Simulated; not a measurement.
# Geometry relaxation, with input and output: GaAs (part 1 of 3)

GaAs (slab, 24 atoms in the cell), computed with DFT PBE+D3(BJ), scalar-relativistic, plane waves, PAW, no spin polarisation.

The structure derives from an entry of the Crystallography Open Database. The input holds or restrains some coordinates. Forces given for the steps count only the free coordinates. Figures and captions count atoms from 1; the log counts them from 0 in places.

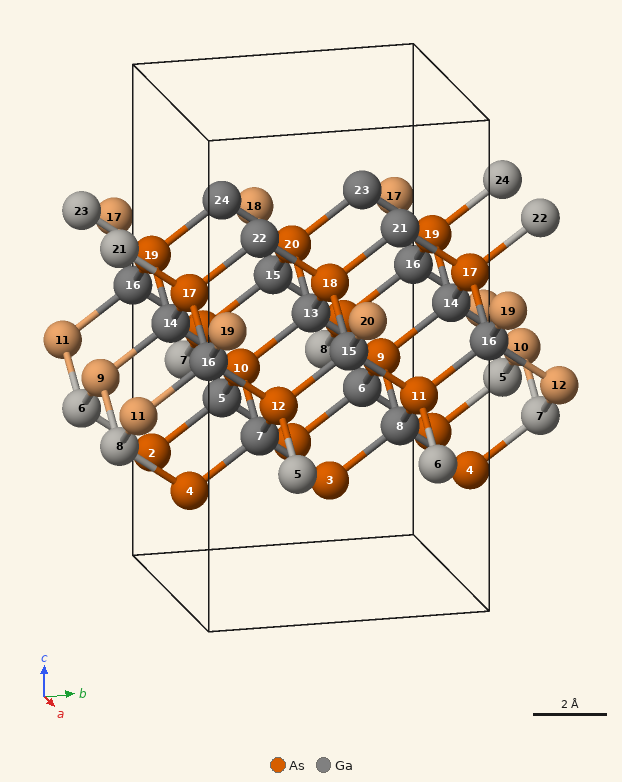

**Figure 1.** The structure as given in the input (ball-and-stick view of the cell of the calculation, with the vacuum cut short, seen slightly off an axis; neighbours outside the cell are drawn fainter; atoms are numbered from 1 in the order of the input). An atom can appear more than once, as a periodic image. Near neighbours in the periodic cell (some may lie outside the picture): As has 2 Ga at 2.46 Å; Ga has 4 As at 2.46 Å; As has 4 Ga at 2.46 Å; Ga has 2 As at 2.46 Å.

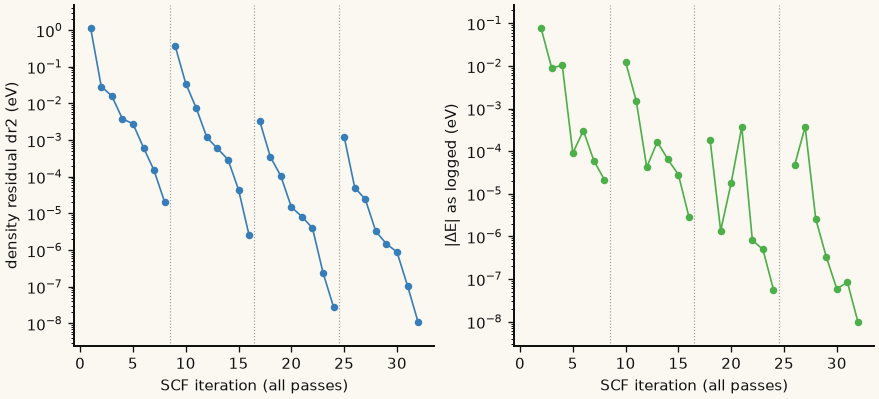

**Figure 2.** Convergence of the self-consistent field: density residual dr2 and size of the energy change against the SCF iteration. The dotted lines part the SCF passes of the relaxation: geometry steps, rejected trials and re-solves on a re-selected basis. The passes take 8, 8, 8 and 8 iterations.

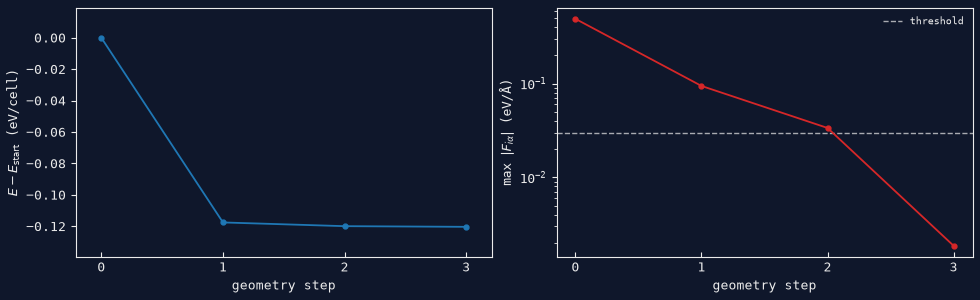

**Figure 3.** Progress of the restrained relaxation, step by step (the first geometry is step 0 here and step 1 in the log).

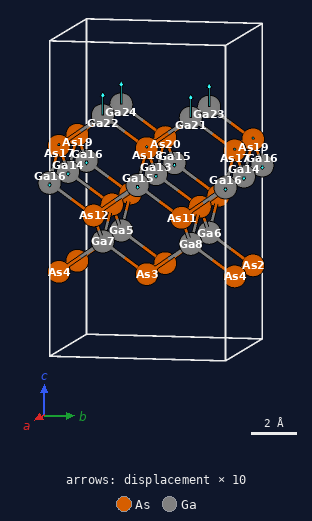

**Figure 4.** The starting structure with the displacements as teal arrows, magnified 10 times (ball-and-stick view of the cell of the calculation, with the vacuum cut short, seen slightly off an axis). The energy falls by 0.120 eV per cell of the calculation in 3 geometry steps. The largest force component goes from 0.49 to 0.0019 eV/Å. The largest moves, 0.11 Å, are those of Ga21, Ga22, Ga23 and Ga24. By element the largest moves are Ga 0.11 Å, As 0.01 Å. The lattice vectors keep their values. Among the contacts that change: As17–Ga21 2.458 → 2.515 Å, Ga13–As18 2.458 → 2.478 Å, As10–Ga13 2.458 → 2.445 Å. Among the angles that change: As19–Ga23–As20 109.5° → 105.9°, Ga23–As20–Ga24 109.5° → 105.9°. (Atoms are counted from 1 in the order of the input.)

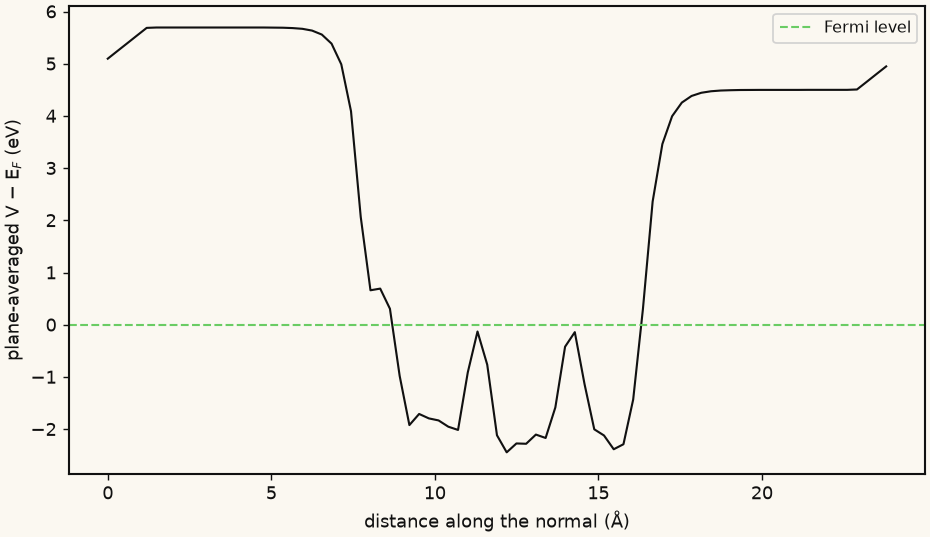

**Figure 5.** Plane average of the electrostatic potential energy of an electron across the cell, from the Fermi level. The vacuum level lies 4.50 eV above the Fermi level on the upper side and 5.69 eV on the lower.

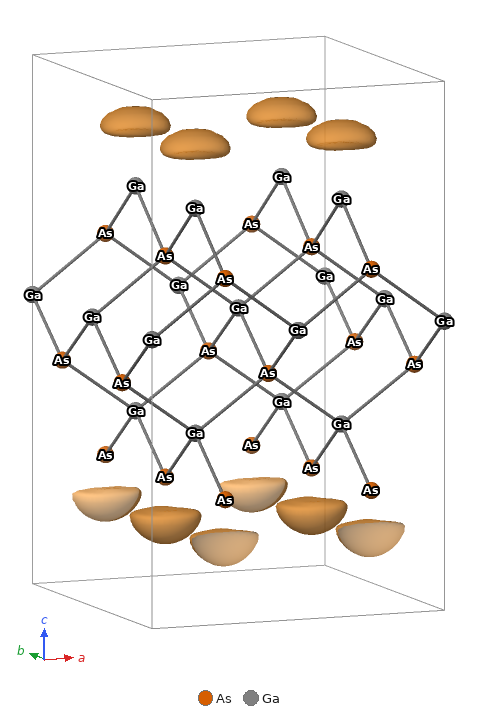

**Figure 6.** Isosurface of the ELF at 0.8 (orange), seen slightly off an axis. Only the valence region is drawn (cores and ρ < 0.01 e/Å³ removed). Sticks mark near contacts. Profiles from the grid: Ga–As (2.45 Å): the ELF peaks at about 0.75 between the atoms (a shared electron pair). Ga–As (2.51 Å): the ELF is about 0.65 at the midpoint. Core electrons are frozen (PAW), so the fields are smoothed inside the atomic spheres.

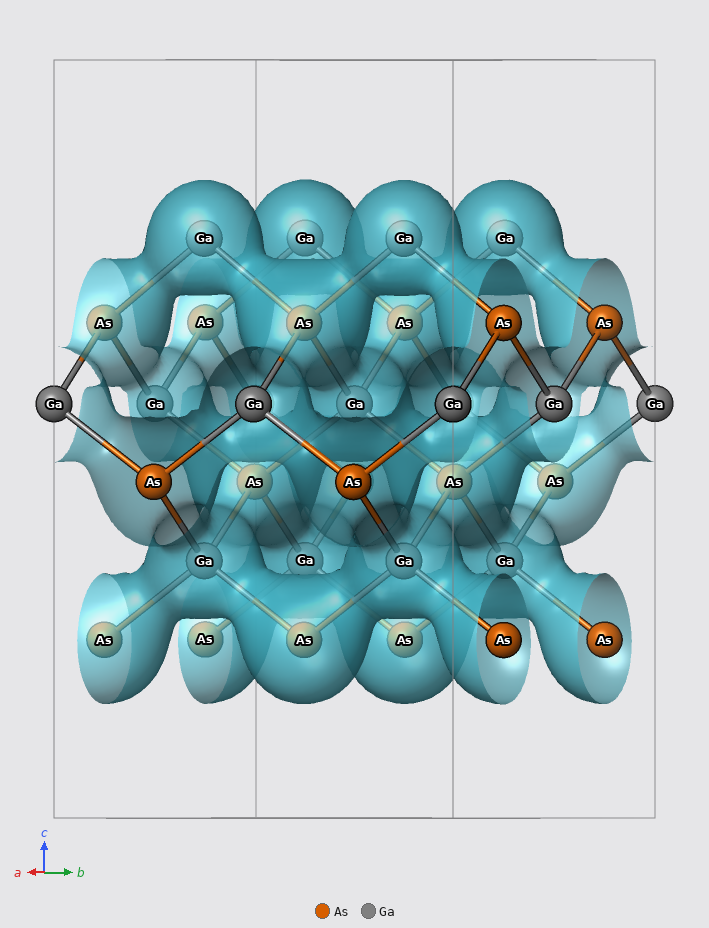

**Figure 7.** Isosurface of the valence pseudo-density at 0.3 e/Å³ (cyan), seen at an oblique angle. Sticks mark near contacts. At this value the density is joined into sheets; it holds about 85 % of the electrons treated as valence (semicore included). On the grid the lowest density along these lines, outside the cores, is 0.48 e/Å³ (Ga–As, 2.45 Å) and 0.42 e/Å³ (Ga–As, 2.51 Å).

The input that produced these results follows, with the program's output.

The input
```yaml
crystal:
  lattice:
    - [8.0267118909, 0.0, 0.0]
    - [0.0, 8.0267118909, 0.0]
    - [0.0, 0.0, 24.0946780109]
  atoms:
    - { symbol: As, position: [0.25, 0.5, 0.3527749985] }
    - { symbol: As, position: [0.25, 0.0, 0.3527749985] }
    - { symbol: As, position: [0.75, 0.5, 0.3527749985] }
    - { symbol: As, position: [0.75, 0.0, 0.3527749985] }
    - { symbol: Ga, position: [0.25, 0.25, 0.4116649991] }
    - { symbol: Ga, position: [0.25, 0.75, 0.4116649991] }
    - { symbol: Ga, position: [0.75, 0.25, 0.4116649991] }
    - { symbol: Ga, position: [0.75, 0.75, 0.4116649991] }
    - { symbol: As, position: [0.5, 0.75, 0.4705549997] }
    - { symbol: As, position: [0.5, 0.25, 0.4705549997] }
    - { symbol: As, position: [0.0, 0.75, 0.4705549997] }
    - { symbol: As, position: [0.0, 0.25, 0.4705549997] }
    - { symbol: Ga, position: [0.5, 0.5, 0.5294450003] }
    - { symbol: Ga, position: [0.5, 0.0, 0.5294450003] }
    - { symbol: Ga, position: [0.0, 0.5, 0.5294450003] }
    - { symbol: Ga, position: [0.0, 0.0, 0.5294450003] }
    - { symbol: As, position: [0.75, 0.0, 0.5883350009] }
    - { symbol: As, position: [0.75, 0.5, 0.5883350009] }
    - { symbol: As, position: [0.25, 0.0, 0.5883350009] }
    - { symbol: As, position: [0.25, 0.5, 0.5883350009] }
    - { symbol: Ga, position: [0.75, 0.75, 0.6472250015] }
    - { symbol: Ga, position: [0.75, 0.25, 0.6472250015] }
    - { symbol: Ga, position: [0.25, 0.75, 0.6472250015] }
    - { symbol: Ga, position: [0.25, 0.25, 0.6472250015] }
basis:
  ecutwfc: 420
kpoints:
  mp_grid: { grid: [4, 4, 1] }
hamiltonian:
  xc: pbe
  dispersion: d3bj
scf:
  occupations: { method: gaussian, width: 0.05 }
output:
  forces: true
  eigenvalues: true
  write_density: true
  write_potential: true
  elf: true
  volumetric_format: npy
relax:
  adjacent_minimum: "off"
  f_tol: 0.03
  max_steps: 70
  constraints: [{ sites: [0, 1, 2, 3, 4, 5, 6, 7, 8, 9, 10, 11] }]
efield:
  axis: 3
  dipole_correction: true
```

Run as:
```bash
dft run input.yaml --threads 8 --pin off --max-ram 22528MiB --backend cpu --events-out ev --progress --plain --runs-dir out
```

What the program printed
```
Engine: dft, x86_64-unknown-linux-gnu
Pseudopotentials: kind: paw
Pseudopotential: As, paw, valence charge 15, recommended cutoff 420 eV (normal), As.paw
Pseudopotential: Ga, paw, valence charge 13, recommended cutoff 420 eV (normal), Ga.paw
Functional definition: PBE
  parameter kappa = 0.804
  parameter beta = 0.06672455060314922
  exchange = pbe_x(kappa = kappa, mu = beta*pi^2/3)
  correlation = pbe_c(beta = beta)
Crystal: 24 atoms, lattice volume = 1552.374 Å³
Basis set: ecut = 420 eV, 30297 PW (Γ), exchange–correlation on 108×108×324 points (8 copies of the dense FFT grid, shifted against one another)
Bands: 202, of which v1, the nominal top of the filled ones, is band 168 counted from 1 (167 counted from 0)
Symmetry: 16 space group operations
Space group: Pmm2 (ITA 25), of the structure as read, at distance tolerance 1.2e-4 Å
k-points: 9 of 16
Non-local potential: As, projectors of the file, l = 0: 2, l = 1: 2, l = 2: 3, l = 3: 1
Non-local potential: Ga, projectors of the file, l = 0: 2, l = 1: 2, l = 2: 3, l = 3: 1
PAW form: soft (Blöchl's): semilocal exchange-correlation on the pseudo side does not see the compensation charge
PAW one-centre angular grid: As, 590 points (default); XC on 64 Gauss nodes
PAW one-centre angular grid: Ga, 590 points (default); XC on 64 Gauss nodes
Initial density: superposition of atomic densities (neutral atoms: chi_scale 0, normalization atom), corrected by the library's trained network
Initial wavefunctions: pseudopotential atomic-orbital guess
Functional: x = pbe(κ = 0.804, μ = 0.2195149727645171), c = pbe(β = 0.06672455060314922)
SCF iter   1: F=—  HF=-103672.000540 eV  |F-HF|=—  |Δ(HF+E_count)|=         —  Δρ=2.32e-3  dr2=1.11e0  ethr=1.77e-3  p=0.427 e·Å  D=4.98e-2 V/Å  ΔV_dip=-1.20 eV  dr2_dipole=3.98e-1  V_vac-E_F(+/−)=4.48/5.68 eV  ⟨swp⟩=5.7  Hψ=6467  notcnv=0  defer=107
efield: sawtooth ramp at fractional position 0.9500 (placed from the atoms, in the widest stretch of the axis that holds none; the zero of the levels goes with the place), width 0.1000; the density the first Hamiltonian is built on has a dipole p = 0.427 e·Å; the dipole correction subtracts the counter field D = 4.98e-2 V/Å, which shifts the + side's vacuum level by -1.20 eV against the − side's; the planar-averaged density in the ramp window peaks in size at 9.5e-6 e/Å³
preconditioner: auto → LDOS  [metal: Δε(μ)=0.030 eV  Ē_g=13.644 eV  σ=0.050 eV  W_gap=0.31  n_scr=244 (ndim 8)  ℏωp=13.9 eV  f_vac=0.586  D(μ)=21.32/eV (n_scr^D=96)  β→1.0]
SCF iter   2: F=—  HF=-103671.924590 eV  |F-HF|=—  |Δ(HF+E_count)|=   7.59e-2  Δρ=1.19e-3  dr2=2.89e-2  ethr=3.29e-4  p=0.428 e·Å  D=4.99e-2 V/Å  ΔV_dip=-1.20 eV  dr2_dipole=2.95e-3  V_vac-E_F(+/−)=4.47/5.67 eV  ⟨swp⟩=2.0  Hψ=2159  notcnv=0  defer=250
SCF iter   3: F=—  HF=-103671.933553 eV  |F-HF|=—  |Δ(HF+E_count)|=   8.96e-3  Δρ=1.04e-3  dr2=1.60e-2  ethr=8.60e-6  p=0.435 e·Å  D=5.07e-2 V/Å  ΔV_dip=-1.22 eV  dr2_dipole=6.26e-8  V_vac-E_F(+/−)=4.47/5.70 eV  ⟨swp⟩=2.0  Hψ=2776  notcnv=0  defer=250
SCF iter   4: F=—  HF=-103671.923291 eV  |F-HF|=—  |Δ(HF+E_count)|=   1.03e-2  Δρ=2.87e-4  dr2=3.79e-3  ethr=4.75e-6  p=0.437 e·Å  D=5.09e-2 V/Å  ΔV_dip=-1.23 eV  dr2_dipole=3.31e-5  V_vac-E_F(+/−)=4.47/5.69 eV  ⟨swp⟩=2.0  Hψ=2539  notcnv=0  defer=250
SCF iter   5: F=—  HF=-103671.923202 eV  |F-HF|=—  |Δ(HF+E_count)|=   8.98e-5  Δρ=1.87e-4  dr2=2.79e-3  ethr=1.13e-6  p=0.440 e·Å  D=5.13e-2 V/Å  ΔV_dip=-1.24 eV  dr2_dipole=9.71e-4  V_vac-E_F(+/−)=4.46/5.70 eV  ⟨swp⟩=2.0  Hψ=2723  notcnv=0  defer=250
SCF iter   6: F=—  HF=-103671.922899 eV  |F-HF|=—  |Δ(HF+E_count)|=   3.03e-4  Δρ=8.55e-5  dr2=6.23e-4  ethr=8.31e-7  p=0.441 e·Å  D=5.14e-2 V/Å  ΔV_dip=-1.24 eV  dr2_dipole=1.69e-4  V_vac-E_F(+/−)=4.46/5.70 eV  ⟨swp⟩=3.0  Hψ=2743  notcnv=0  defer=250
SCF iter   7: F=—  HF=-103671.922840 eV  |F-HF|=—  |Δ(HF+E_count)|=   5.91e-5  Δρ=3.68e-5  dr2=1.48e-4  ethr=1.85e-7  p=0.440 e·Å  D=5.13e-2 V/Å  ΔV_dip=-1.24 eV  dr2_dipole=4.24e-5  V_vac-E_F(+/−)=4.46/5.70 eV  ⟨swp⟩=2.2  Hψ=2468  notcnv=0  defer=250
SCF iter   8: F=-103671.922800 eV  HF=-103671.922818 eV  |F-HF|=1.86e-5  |Δ(HF+E_count)|=   2.12e-5  Δρ=2.07e-5  dr2=2.04e-5  ethr=6.70e-9  p=0.440 e·Å  D=5.13e-2 V/Å  ΔV_dip=-1.24 eV  dr2_dipole=2.11e-8  V_vac-E_F(+/−)=4.47/5.70 eV  ⟨swp⟩=18.8  Hψ=17545  notcnv=0
SCF 1 converged in 8 iterations: F = -103671.922800 eV  dr2 = 2.04e-5
  greatest PAW one-centre occupation: 0.999 electrons in one spin orbital (limit 2), on the As atom at site 3 (counted from 0), in its partial waves of l = 2
relax step   1: F+E_penalty+E_count = -103671.92279992 eV  Δ(F+E_penalty+E_count) = +0.000e0 eV  max|allowed force component| = 4.906e-1 eV/Å  Δτ_max = 0.0000 Å  (8 SCF iters, dr2 threshold 2.25e-5 eV, accepted)
Initial density: handed on by an earlier stage of this run
Initial wavefunctions: those handed on with the density
iter 1 solved again at ethr=9.31e-5 eV; its pass at ethr=3.10e-3 eV (dr2=3.13e-1 eV) is discarded
```

The PBE+D3(BJ) relaxation behind this (24 atoms in its input) took 4.4 min on 8 threads of Intel Xeon at 2.7 GHz, with a peak memory of 8.4 GiB. The host was shared, and the program was a development build.
